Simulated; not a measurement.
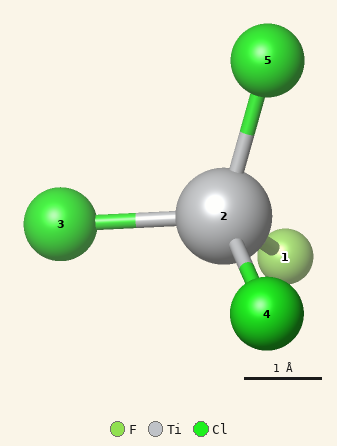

**Figure 1.** The structure (ball-and-stick view, seen at a tilt; atoms are numbered from 1 in the order of the input). Sticks mark near contacts. Bond lengths as drawn: Cl–Ti 2.17 Å and F–Ti 1.73 Å.

Run report: TiCl₃F, single-point calculation

- system: TiCl₃F, SMILES [F][Ti]([Cl])([Cl])[Cl]
- method: RKS wB97M-V/STO-3G

Some settings of this run were made unusual or wrong on purpose. The geometry comes from this level: PBE0-D4/def2-TZVP. Figures and captions count atoms from 1; the log counts them from 0 in places.

**Input file**
```yaml
crystal:
  periodic: [false, false, false]
  atoms:
    - {symbol: F, position_ang: [-0.998290, 0.046362, 1.499040]}
    - {symbol: Ti, position_ang: [-0.036336, -0.011938, 0.060965]}
    - {symbol: Cl, position_ang: [1.539034, -1.476630, 0.312313]}
    - {symbol: Cl, position_ang: [-1.288294, -0.570034, -1.615766]}
    - {symbol: Cl, position_ang: [0.833786, 1.938541, -0.297952]}
basis:
  gaussian: {orbitals: STO-3G, final_grid: {core_spheres: 1, valence_spheres: 1, degree: 5}}
hamiltonian: {xc: {name: wB97M-V}}
output: {forces: true}
```

Launch command:
```bash
dft run in.yaml --threads 4 --pin off --events-out ev --progress --plain --max-ram 10444MiB
```

**What the program printed**
```
Functional definition: wB97M-V
  name "wB97M-V"
  cite "Mardirossian & Head-Gordon, J. Chem. Phys. 144, 214110 (2016) doi:10.1063/1.4952647"
  cite "Becke, J. Chem. Phys. 107, 8554 (1997) doi:10.1063/1.475007"
  cite "Vydrov & Van Voorhis, J. Chem. Phys. 133, 244103 (2010) doi:10.1063/1.3521275"
  # Of w^i u^j: cxij and so on, Table III.
  parameter omega = 0.3/bohr
  parameter cx = 0.15
  parameter cx01 = 1.007
  parameter cx10 = 0.259
  parameter css00 = 0.443
  parameter css04 = -1.437
  parameter css10 = -4.535
  parameter css20 = -3.390
  parameter css43 = 4.278
  parameter cos00 = 1.000
  parameter cos10 = 1.358
  parameter cos20 = 2.924
  parameter cos21 = -8.812
  parameter cos60 = -1.390
  parameter cos61 = 9.142
  parameter b = 6.0
  parameter c = 0.01
  gx(w, u) = 1 - cx + cx01*u + cx10*w
  gss(w, u) = css00 + css04*u^4 + css10*w + css20*w^2 + css43*w^4*u^3
  gos(w, u) = cos00 + cos10*w + (cos20 + cos21*u)*w^2 + (cos60 + cos61*u)*w^6
  exchange = spin_sum(e_x_unif_sr(omega)*gx(b97_w, b97_u_x)) + cx*exact_x_sr(omega) + exact_x_lr(omega)
  correlation = spin_sum(e_c_pw_mod_same_spin*gss(b97_w, b97_u_same))
      + integral(e_c_pw_mod_opposite_spin*gos(b97_w_opposite, b97_u_opposite)) + vv10(b, c)
609 factors; integrals over basis functions are off by at most 1.1e-4 eV
153 factors; integrals over basis functions are off by at most 4.4e-7 eV
mean field evaluation 1: about -62724.0059 eV, gradient 4.2e1 eV
mean field evaluation 2: about -62716.2958 eV, gradient 8.1e1 eV
mean field evaluation 4: about -62731.3674 eV, gradient 1.6e0 eV
mean field evaluation 8: about -62736.0295 eV, gradient 3.0e0 eV
mean field -62736.06335906 eV, -2305.5078044142 hartree, gradient 6.0e-5 eV, S^2 0.000000; 0 other end points of the search recorded, 0 dependent functions left out
the calculation of the forces begins
reference -62736.06336987 eV, -2305.5078048117 hartree; 41, 41 occupied and 9, 9 virtual orbitals, 609 factors
Total energy: -62736.06336987 eV, -2305.5078048117 hartree
Atom 0 at    -0.998290     0.046362     1.499040 Å, force     4.957145    -0.248441    -7.509943 eV/Å
Atom 1 at    -0.036336    -0.011938     0.060965 Å, force    -3.865878    -0.152988     6.516954 eV/Å
Atom 2 at     1.539034    -1.476630     0.312313 Å, force    -1.133352     1.028164    -0.132193 eV/Å
Atom 3 at    -1.288294    -0.570034    -1.615766 Å, force     0.561932     0.326068     0.898533 eV/Å
Atom 4 at     0.833786     1.938541    -0.297952 Å, force    -0.519847    -0.952802     0.226649 eV/Å
Dipole moment:    -0.179807     0.015758     0.259539 e Å
```

**Outcome**

- outcome: converged
- total energy: −62736.0634 eV
- SCF solution under orbital rotations: stable
- largest force (length of the vector): 9.002 eV/Å
- dipole moment: 1.52 D
- hardware: 4 threads of Intel Xeon @ 2.60GHz, 23 GiB of memory available, shared host
- wall time: 1.9 s (CPU time 7 s)
- peak memory: 0.42 GiB

**What went wrong**

The input was spoiled on purpose: grid. The run converged all the same; its numbers are those of the faulty input and shouldn't be used.
